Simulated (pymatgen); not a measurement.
# What a change of the lattice constants does to the lines of Ba₃Mn₂O₈

Ba₃Mn₂O₈, trigonal, space group R3̄m (No. 166), with a = 5.711 Å and c = 21.444 Å. Kinematic patterns for Cu Kα₁ radiation (1.5406 Å), computed for this cell and for copies with all axes scaled by +0.5 % and +2.0 %.

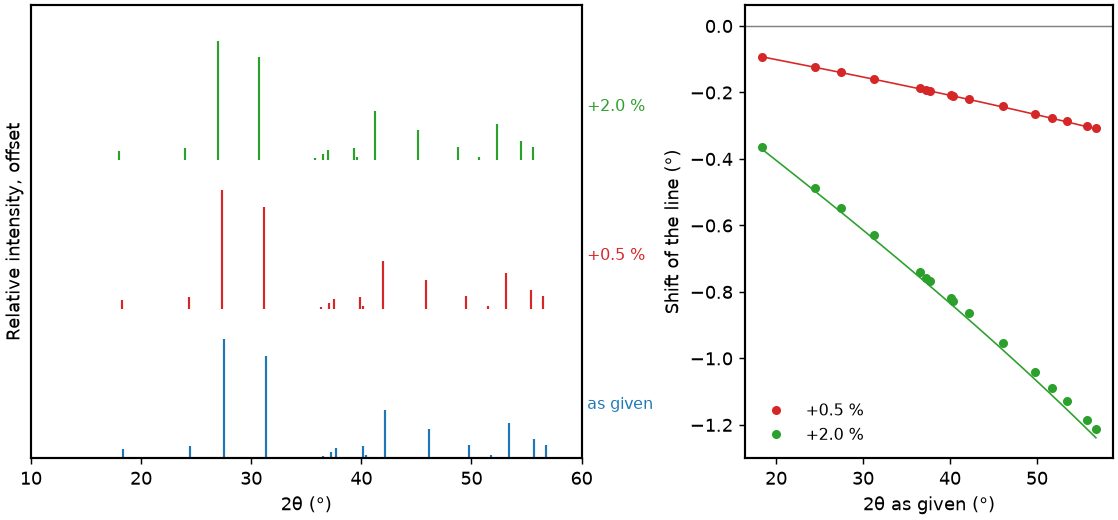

When every axis grows by 2.0 %, (101) at 18.39° moves by −0.36° and (0 2 10) at 56.78° by −1.21°. Differentiating Bragg's law gives Δ(2θ) = −2 tan θ · Δd/d (the curves on the right), so the same strain shifts lines at high angles most. That's why lattice constants are best taken from them.

Wall times of the underlying runs (pymatgen, X-ray powder pattern, Ba3Mn2O8): 3 runs, 2 to 2.1 s each, on 1 thread of Arm Neoverse V1, shared host.
